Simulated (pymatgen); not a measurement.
# ScAl₃C₃: powder lines when the lattice is scaled

ScAl₃C₃ (space group P6₃mc, No. 186); a = 3.364 Å and c = 16.786 Å (computed by DFT). Kinematic patterns for Cu Kα radiation (1.5418 Å), computed for this cell and for copies with all axes scaled by +0.5 % and +1.0 %.

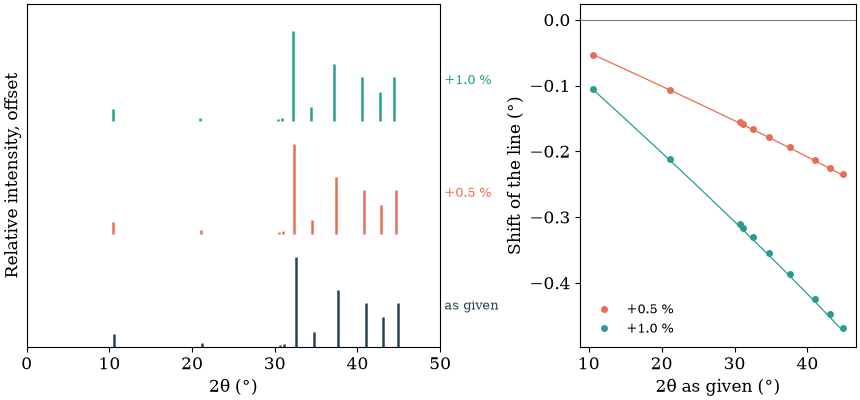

When every axis grows by 1.0 %, (002) at 10.54° moves by −0.11° and (106) at 44.92° by −0.47°. Differentiating Bragg's law gives Δ(2θ) = −2 tan θ · Δd/d (the curves on the right), so the same strain shifts lines at high angles most. That's why lattice constants are best taken from them. The run says nothing on whether this crystal structure is the stable one.

What the underlying runs cost (pymatgen, X-ray powder pattern, ScAl3C3): 3 runs, 1.2 to 1.3 s each, on 1 thread of Arm Neoverse V2, shared host.
